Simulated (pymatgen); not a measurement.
# What a change of the lattice constants does to the lines of PbCl₂

PbCl₂ (space group P4₂/mnm, No. 136), a = 6.748 Å and c = 4.435 Å (computed by DFT). Kinematic patterns for Cu Kα radiation (1.5418 Å), computed for this cell and for copies with all axes scaled by +0.5 % and +1.0 %.

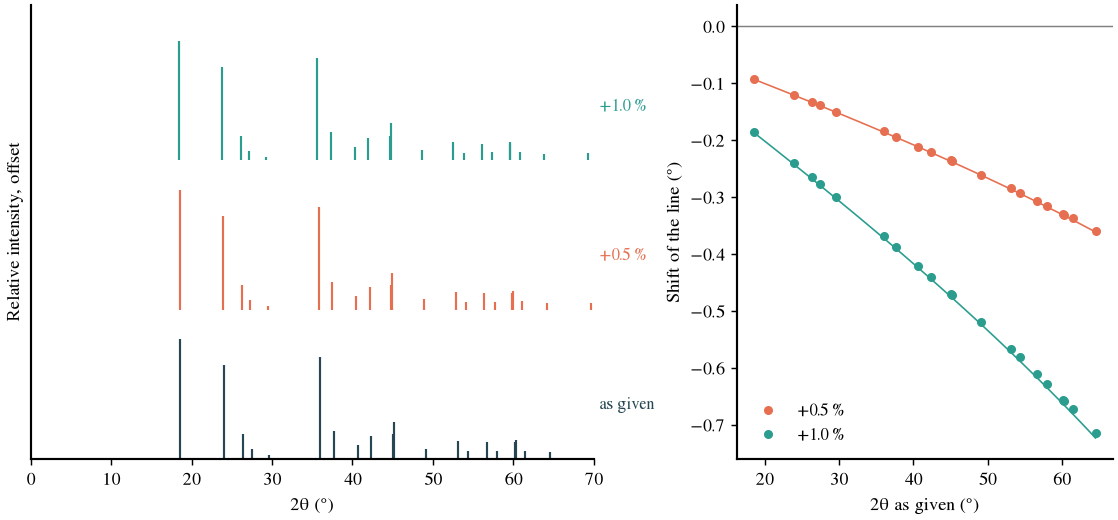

When every axis grows by 1.0 %, (110) at 18.60° moves by −0.19° and (103) at 64.53° by −0.71°. Differentiating Bragg's law gives Δ(2θ) = −2 tan θ · Δd/d (the curves on the right), so the same strain shifts lines at high angles most. That's why lattice constants are best taken from them. Whether PbCl₂ takes this structure at room conditions isn't tested here.

Run times and hardware (pymatgen, X-ray powder pattern, PbCl2): 3 runs, 1.4 to 1.5 s each, on 1 thread of Arm Neoverse V1, shared host.
